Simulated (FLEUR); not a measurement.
# Collinear magnetic orders of LiVS2 with FLEUR, part 3 of 3

Wanted: the moments of LiVS2 and the energy of each order that was tried.

FLEUR MaX-R8.1; PBEsol; all-electron FLAPW, Dirac cores, scalar-relativistic bands.

So far, largest spin moment in the muffin-tin sphere (μB): step 2 (order 1, typed as ferro +) 1.45; step 3 (start 2: antiferro q=(0,1/2,0) +-) 1.48.

## 4. Run 3 (antiferro q=(0,0,1/2) +-)

An opposed order shows whether neighbours prefer unlike signs.

The cell is doubled to 8 atoms to hold this order. The mesh is halved along the doubled vector, so that both cells sample the same points. The k list default-1 (kpts.xml, not shown) is a Γ-centred 8×8×2 mesh.

The input, inp.xml:

```
<?xml version="1.0" encoding="UTF-8" standalone="no"?>
<fleurInput fleurInputVersion="0.39">
   <comment>
      LiVS2
   </comment>
   <calculationSetup>
      <cutoffs Kmax="4.24" Gmax="12.7" GmaxXC="12.7" numbands="0"/>
      <scfLoop itmax="130" minDistance="0.00002" maxIterBroyd="15" imix="Anderson" alpha="0.05" precondParam="0.0" spinf="2.0" sdNocoIR="T"/>
      <coreElectrons ctail="T" frcor="F" kcrel="0" coretail_lmax="0"/>
      <xcFunctional name="PBEs" relativisticCorrections="F"/>
      <magnetism jspins="2"/>
      <soc l_soc="F" theta="0.0" phi="0.0" spav="F"/>
      <expertModes spex="0" secvar="F"/>
      <geometryOptimization l_f="F" forcealpha="1.0" forcemix="BFGS" epsdisp="0.00001" epsforce="0.00001"/>
      <ldaU l_linMix="F" mixParam="0.05" spinf="1.0"/>
   </calculationSetup>
   <cell>
      <bzIntegration valenceElectrons="52.0" mode="hist" fermiSmearingEnergy="0.00293995">
         <kPointListSelection listName="default-1"/>
         <xi:include xmlns:xi="http://www.w3.org/2001/XInclude" href="kpts.xml"> </xi:include>
      </bzIntegration>
      <xi:include xmlns:xi="http://www.w3.org/2001/XInclude" href="sym.xml"> </xi:include>
      <bulkLattice scale="1.0">
         <bravaisMatrix>
            <row-1>    6.3878412189664822     0.0000000000000000     0.0000000000000000</row-1>
            <row-2>   -3.1939206094926900     5.5320327709778985     0.0000000000000000</row-2>
            <row-3>    0.0000000000000000     0.0000000000000000    23.1986558508145180</row-3>
         </bravaisMatrix>
      </bulkLattice>
   </cell>
   <atomSpecies>
      <species name="Lithium (Li)" element="Li" atomicNumber="3">
         <mtSphere radius="2.8" gridPoints="925" logIncrement="0.011"/>
         <atomicCutoffs lmax="10" lnonsphr="8"/>
         <electronConfig flipSpins="F">
            <coreConfig>(1s1/2)</coreConfig>
            <valenceConfig>(2s1/2)</valenceConfig>
            <stateOccupation state="(2s1/2)" spinUp="0.500000" spinDown="0.500000"/>
         </electronConfig>
         <energyParameters s="2" p="2" d="3" f="4"/>
      </species>
      <species name="Vanadium (2.002" element="V" atomicNumber="23">
         <mtSphere radius="2.71" gridPoints="895" logIncrement="0.014"/>
         <atomicCutoffs lmax="10" lnonsphr="8"/>
         <electronConfig flipSpins="F">
            <coreConfig>(1s1/2) (2s1/2) (2p1/2) (2p3/2)</coreConfig>
            <valenceConfig>(3s1/2) (3p1/2) (3p3/2) (4s1/2) (3d3/2) (3d5/2)</valenceConfig>
            <stateOccupation state="(3d3/2)" spinUp="0.701" spinDown="0.499"/>
            <stateOccupation state="(3d5/2)" spinUp="1.8" spinDown="0.0"/>
         </electronConfig>
         <energyParameters s="4" p="4" d="3" f="4"/>
         <lo type="SCLO" l="0" n="3" eDeriv="0"/>
         <lo type="SCLO" l="1" n="3" eDeriv="0"/>
      </species>
      <species name="Vanadium (-2.002" element="V" atomicNumber="23">
         <mtSphere radius="2.71" gridPoints="895" logIncrement="0.014"/>
         <atomicCutoffs lmax="10" lnonsphr="8"/>
         <electronConfig flipSpins="F">
            <coreConfig>(1s1/2) (2s1/2) (2p1/2) (2p3/2)</coreConfig>
            <valenceConfig>(3s1/2) (3p1/2) (3p3/2) (4s1/2) (3d3/2) (3d5/2)</valenceConfig>
            <stateOccupation state="(3d3/2)" spinUp="0.499" spinDown="0.701"/>
            <stateOccupation state="(3d5/2)" spinUp="0.0" spinDown="1.8"/>
         </electronConfig>
         <energyParameters s="4" p="4" d="3" f="4"/>
         <lo type="SCLO" l="0" n="3" eDeriv="0"/>
         <lo type="SCLO" l="1" n="3" eDeriv="0"/>
      </species>
      <species name="Sulfur (S)" element="S" atomicNumber="16">
         <mtSphere radius="1.77" gridPoints="585" logIncrement="0.02"/>
         <atomicCutoffs lmax="6" lnonsphr="4"/>
         <electronConfig flipSpins="F">
            <coreConfig>(1s1/2) (2s1/2) (2p1/2) (2p3/2)</coreConfig>
            <valenceConfig>(3s1/2) (3p1/2) (3p3/2)</valenceConfig>
            <stateOccupation state="(3p1/2)" spinUp="0.666667" spinDown="0.666667"/>
            <stateOccupation state="(3p3/2)" spinUp="1.333333" spinDown="1.333333"/>
         </electronConfig>
         <energyParameters s="3" p="3" d="3" f="4"/>
      </species>
   </atomSpecies>
   <atomGroups>
      <atomGroup species="Lithium (Li)">
         <relPos label="                   1">.0000000000 .0000000000 1.000/4.000</relPos>
         <relPos label="                   2">.0000000000 .0000000000 -1.000/4.000</relPos>
         <force calculate="T" relaxXYZ="TTT"/>
      </atomGroup>
      <atomGroup species="Vanadium (2.002">
         <relPos label="                   3">.0000000000 .0000000000 .0000000000</relPos>
         <force calculate="T" relaxXYZ="TTT"/>
      </atomGroup>
      <atomGroup species="Vanadium (-2.002">
         <relPos label="                   4">.0000000000 .0000000000 1.000/2.000</relPos>
         <force calculate="T" relaxXYZ="TTT"/>
      </atomGroup>
      <atomGroup species="Sulfur (S)">
         <relPos label="                   5">1.000/3.000 -1.000/3.000 .1175000000</relPos>
         <relPos label="                   8">-1.000/3.000 1.000/3.000 -.1175000000</relPos>
         <force calculate="T" relaxXYZ="TTT"/>
      </atomGroup>
      <atomGroup species="Sulfur (S)">
         <relPos label="                   6">1.000/3.000 -1.000/3.000 -.3825000000</relPos>
         <relPos label="                   7">-1.000/3.000 1.000/3.000 .3825000000</relPos>
         <force calculate="T" relaxXYZ="TTT"/>
      </atomGroup>
   </atomGroups>
   <output dos="F" band="F" slice="F">
      <bandDOS minEnergy="-.5*Htr" maxEnergy="0.5*Htr" sigma="0.015" storeEVData="T"/>
      <plotting iplot="0" polar="F">
         <plot TwoD="T" vec1="  1.0  0.0  0.0" vec2="  0.0  1.0  0.0" vec3="  0.0  0.0  1.0" zero="  0.0  0.0  0.0" file="plot"/>
      </plotting>
      <moessbauerParams electricFieldGradient="F" isomerShift="F" coreHyperfine="F" valenceHyperfine="F"/>
   </output>
</fleurInput>
```

The input, crystal.txt:

```
LiVS2
&input film=F cartesian=F /
3.38029999999  0.00000000000  0.00000000000
-1.69015000000  2.92742567241  0.00000000000
0.00000000000  0.00000000000  12.27620000000
1.8897261246
1.0 1.0 1.0

8
3 0.00000000000  0.00000000000  0.25000000000
3 0.00000000000  0.00000000000  0.75000000000
23 0.00000000000  0.00000000000  0.00000000000 : 2.002
23 0.00000000000  0.00000000000  0.50000000000 : -2.002
16 0.33333333333  0.66666666667  0.11750000000
16 0.33333333333  0.66666666667  0.61750000000
16 0.66666666667  0.33333333333  0.38250000000
16 0.66666666667  0.33333333333  0.88250000000

&kpt div1=8 div2=8 div3=2 gamma=T /
```

On the command line:

```
> OMP_NUM_THREADS=1 inpgen -f crystal.txt > inpgen.log  # inp.xml is then edited as shown
> OMP_NUM_THREADS=1 mpirun -n 4 fleur_MPI > fleur.log
```

Log:

```text
[banner, memory and clock lines left out]
Welcome to FLEUR        (www.flapw.de)
      MaX-Release 8.1          (www.max-centre.eu)

 ========== k-point set info ==========
 Selected k-point list: default-1
 k-point list type: mesh
 8 x 8 x 2
 Number of k points: 20

 [... set-up left out ...]
 Iteration:     1   Distance:      10.43773129 me/bohr^3
Nuclear radius smaller than smallest radial mesh point for atom type 1 -- skipping its core isomer shift
 Iteration:     2   Distance:       9.09800705 me/bohr^3
[...]
<sumOfEigenvalues value="    -1999.2572055397">
               <coreElectrons value="-1979.9648335804"/>
               <valenceElectrons value="-19.2923719594"/>
            </sumOfEigenvalues>
         [... left out ...]
            <freeEnergy value="-3506.1698255943"/>
            <extrapolationTo0K value="-3506.1669762153"/>
         </totalEnergy>
         <densityConvergence units="me/bohr^3">
            <chargeDensity spin="1" distance="0.0000021264"/>
            <chargeDensity spin="2" distance="0.0000018474"/>
            <overallChargeDensity distance="0.0000033098"/>
            <spinDensity distance="0.0000022169"/>
         </densityConvergence>
      </iteration>
```

It took 4 min on 4 MPI ranks of Arm Neoverse V2, shared host; peak memory 0.62 GiB.

Spin moment in the muffin-tin sphere by atom:

```
atom  spin moment in the muffin-tin sphere (μB)
 Li1                                       0.00
 Li2                                       0.00
  V3                                       1.42
  V4                                      -1.42
  S5                                      -0.01
  S6                                       0.01
  S7                                       0.01
  S8                                      -0.01
```

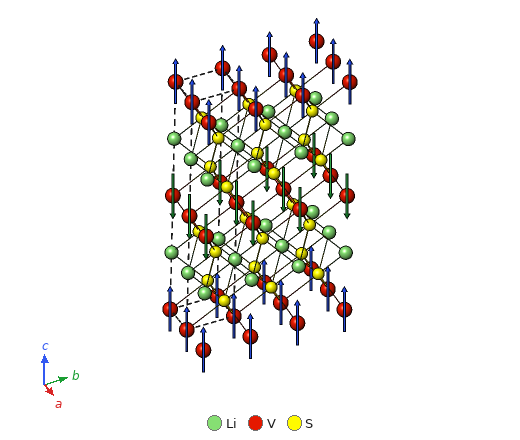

Spin moment in the muffin-tin sphere as arrows, the longest 1.42 μB. Up and down stand for the sign. Arrows give size and sign along the axis of quantisation, drawn up and down the page. The two directions have two colours. Bonds to atoms that aren't drawn are left out. 2×3×1 cells are drawn. Some periodic images of atoms are drawn too.

Numbers from this step:

| Property | Result |
| --- | --- |
| free energy | -95407.7414 eV |
| program's band gap on this mesh (in a metal only a level spacing) | 0.01053 eV |
| magnetization | 0 μB |
| final state | antiferromagnetic |

It lies 1.81 meV a seeded atom over the first start, and its largest moment is 1.42 μB against 1.45 μB.

## 5. Order 4, typed as no spin polarisation

Without spin polarisation no moment can form, so the difference from the other runs is what forming moments gains.

The k list default-1 (kpts.xml, not shown) is a Γ-centred 8×8×4 mesh.

The input, inp.xml:

```
<?xml version="1.0" encoding="UTF-8" standalone="no"?>
<fleurInput fleurInputVersion="0.39">
   <comment>
      LiVS2
   </comment>
   <calculationSetup>
      <cutoffs Kmax="4.24" Gmax="12.7" GmaxXC="12.7" numbands="0"/>
      <scfLoop itmax="130" minDistance="0.00002" maxIterBroyd="15" imix="Anderson" alpha="0.05" precondParam="0.0" spinf="2.0" sdNocoIR="T"/>
      <coreElectrons ctail="T" frcor="F" kcrel="0" coretail_lmax="0"/>
      <xcFunctional name="PBEs" relativisticCorrections="F"/>
      <magnetism jspins="1"/>
      <soc l_soc="F" theta="0.0" phi="0.0" spav="F"/>
      <expertModes spex="0" secvar="F"/>
      <geometryOptimization l_f="F" forcealpha="1.0" forcemix="BFGS" epsdisp="0.00001" epsforce="0.00001"/>
      <ldaU l_linMix="F" mixParam="0.05" spinf="1.0"/>
   </calculationSetup>
   <cell>
      <bzIntegration valenceElectrons="26.0" mode="hist" fermiSmearingEnergy="0.00293995">
         <kPointListSelection listName="default-1"/>
         <xi:include xmlns:xi="http://www.w3.org/2001/XInclude" href="kpts.xml"> </xi:include>
      </bzIntegration>
      <xi:include xmlns:xi="http://www.w3.org/2001/XInclude" href="sym.xml"> </xi:include>
      <bulkLattice scale="1.0">
         <bravaisMatrix>
            <row-1>    6.3878412189664822     0.0000000000000000     0.0000000000000000</row-1>
            <row-2>   -3.1939206094926900     5.5320327709778985     0.0000000000000000</row-2>
            <row-3>    0.0000000000000000     0.0000000000000000    11.5993279254072590</row-3>
         </bravaisMatrix>
      </bulkLattice>
   </cell>
   <atomSpecies>
      <species name="Lithium (Li)" element="Li" atomicNumber="3">
         <mtSphere radius="2.8" gridPoints="925" logIncrement="0.011"/>
         <atomicCutoffs lmax="10" lnonsphr="8"/>
         <electronConfig flipSpins="F">
            <coreConfig>(1s1/2)</coreConfig>
            <valenceConfig>(2s1/2)</valenceConfig>
            <stateOccupation state="(2s1/2)" spinUp="0.500000" spinDown="0.500000"/>
         </electronConfig>
         <energyParameters s="2" p="2" d="3" f="4"/>
      </species>
      <species name="Vanadium (V)" element="V" atomicNumber="23">
         <mtSphere radius="2.71" gridPoints="895" logIncrement="0.014"/>
         <atomicCutoffs lmax="10" lnonsphr="8"/>
         <electronConfig flipSpins="F">
            <coreConfig>(1s1/2) (2s1/2) (2p1/2) (2p3/2)</coreConfig>
            <valenceConfig>(3s1/2) (3p1/2) (3p3/2) (4s1/2) (3d3/2) (3d5/2)</valenceConfig>
            <stateOccupation state="(3d3/2)" spinUp="0.600000" spinDown="0.600000"/>
            <stateOccupation state="(3d5/2)" spinUp="0.900000" spinDown="0.900000"/>
         </electronConfig>
         <energyParameters s="4" p="4" d="3" f="4"/>
         <lo type="SCLO" l="0" n="3" eDeriv="0"/>
         <lo type="SCLO" l="1" n="3" eDeriv="0"/>
      </species>
      <species name="Sulfur (S)" element="S" atomicNumber="16">
         <mtSphere radius="1.77" gridPoints="585" logIncrement="0.02"/>
         <atomicCutoffs lmax="6" lnonsphr="4"/>
         <electronConfig flipSpins="F">
            <coreConfig>(1s1/2) (2s1/2) (2p1/2) (2p3/2)</coreConfig>
            <valenceConfig>(3s1/2) (3p1/2) (3p3/2)</valenceConfig>
            <stateOccupation state="(3p1/2)" spinUp="0.666667" spinDown="0.666667"/>
            <stateOccupation state="(3p3/2)" spinUp="1.333333" spinDown="1.333333"/>
         </electronConfig>
         <energyParameters s="3" p="3" d="3" f="4"/>
      </species>
   </atomSpecies>
   <atomGroups>
      <atomGroup species="Lithium (Li)">
         <relPos label="                   1">.0000000000 .0000000000 1.000/2.000</relPos>
         <force calculate="T" relaxXYZ="TTT"/>
      </atomGroup>
      <atomGroup species="Vanadium (V)">
         <relPos label="                   2">.0000000000 .0000000000 .0000000000</relPos>
         <force calculate="T" relaxXYZ="TTT"/>
      </atomGroup>
      <atomGroup species="Sulfur (S)">
         <relPos label="                   3">1.000/3.000 -1.000/3.000 .2350000000</relPos>
         <relPos label="                   4">-1.000/3.000 1.000/3.000 -.2350000000</relPos>
         <force calculate="T" relaxXYZ="TTT"/>
      </atomGroup>
   </atomGroups>
   <output dos="F" band="F" slice="F">
      <bandDOS minEnergy="-.5*Htr" maxEnergy="0.5*Htr" sigma="0.015" storeEVData="T"/>
      <plotting iplot="0" polar="F">
         <plot TwoD="T" vec1="  1.0  0.0  0.0" vec2="  0.0  1.0  0.0" vec3="  0.0  0.0  1.0" zero="  0.0  0.0  0.0" file="plot"/>
      </plotting>
      <moessbauerParams electricFieldGradient="F" isomerShift="F" coreHyperfine="F" valenceHyperfine="F"/>
   </output>
</fleurInput>
```

The input, crystal.txt:

```
LiVS2
&input film=F cartesian=F /
3.38029999999  0.00000000000  0.00000000000
-1.69015000000  2.92742567241  0.00000000000
0.00000000000  0.00000000000  6.13810000000
1.8897261246
1.0 1.0 1.0

4
3 0.00000000000  0.00000000000  0.50000000000
23 0.00000000000  0.00000000000  0.00000000000
16 0.33333333333  0.66666666667  0.23500000000
16 0.66666666667  0.33333333333  0.76500000000

&kpt div1=8 div2=8 div3=4 gamma=T /
```

Log:

```text
[banner, memory and clock lines left out]
Welcome to FLEUR        (www.flapw.de)
      MaX-Release 8.1          (www.max-centre.eu)

 ========== k-point set info ==========
 Selected k-point list: default-1
 k-point list type: mesh
 0 x 0 x 0
 Number of k points: 36

 [... set-up left out ...]
 Iteration:     1   Distance:      10.52748214 me/bohr^3
Nuclear radius smaller than smallest radial mesh point for atom type 1 -- skipping its core isomer shift
 Iteration:     2   Distance:       9.17090095 me/bohr^3
[...]
<FermiEnergy value="0.2820007219" units="Htr"/>
         [... left out ...]
         <totalEnergy value="    -1753.0832343955" units="Htr">
            <sumOfEigenvalues value="     -999.8646947952">
               <coreElectrons value="-990.1603712016"/>
               <valenceElectrons value="-9.7043235936"/>
            </sumOfEigenvalues>
         [... left out ...]
            <freeEnergy value="-1753.0851972643"/>
            <extrapolationTo0K value="-1753.0842158299"/>
         </totalEnergy>
         <densityConvergence units="me/bohr^3">
            <chargeDensity spin="1" distance="0.0000173325"/>
         </densityConvergence>
      </iteration>
```

Elapsed: 22 s, on 4 MPI ranks; peak memory 0.29 GiB.

Read from the output:

| Property | Result |
| --- | --- |
| free energy | -47703.8784 eV |
| program's band gap on this mesh (in a metal only a level spacing) | 3.34e-4 eV |
| final state | non-magnetic (no spin polarisation) |

It lies 5.93 meV a seeded atom under the first start.

## 6. The states side by side

Free energies are divided by the number of seeded atoms, so that cells of unlike size compare. Wavevectors q in the names are fractions of the primitive cell's reciprocal vectors.

Orders:

```
                   start        final state  typed order kept  energy over the lowest (meV a seeded atom)  largest sphere moment (μB)  net moment (μB a primitive cell)  mesh matched  CPU time (s)
                 ferro +      ferromagnetic               yes                                       104.4                       1.452                             1.538           yes         263.8
antiferro q=(0,1/2,0) +-  antiferromagnetic               yes                                           0                       1.479                                 0           yes          2198
antiferro q=(0,0,1/2) +-  antiferromagnetic               yes                                       106.2                        1.42                                 0           yes         958.4
    no spin polarisation       non-magnetic                 -                                       98.46                           0                                 0           yes         89.31
```

## 7. What came out

```yaml
lowest_state_found: antiferromagnetic (typed antiferro q=(0,1/2,0) +-)
largest_site_spin_moment: 1.48 μB
next_finished_state: non-magnetic, 98.5 meV a seeded atom higher
energy_gained_by_spin_polarisation: 98.5 meV a seeded atom
```

The lowest state found is antiferromagnetic, reached from the start antiferro q=(0,1/2,0) +-, with moments up to 1.48 μB. Only 4 starts were tried; other patterns of signs, canted and longer-period orders were not.

[Logs and program files are shortened in this print: banners, set-up blocks, solver, clock and traceback lines can be left out without a mark of their own.]

[Logs are printed without paths, hosts, clocks, repeated set-up lines and the standing remarks that a program may print on its own settings, such as how far it seeks lower states.]

[Hosts, paths, dates, database ids (printed as entryN), source tags and the programs' standing remarks are cut or masked in the printed files.]

[Where a cell is said to come from a database of computed structures, the database is the Materials Project.]
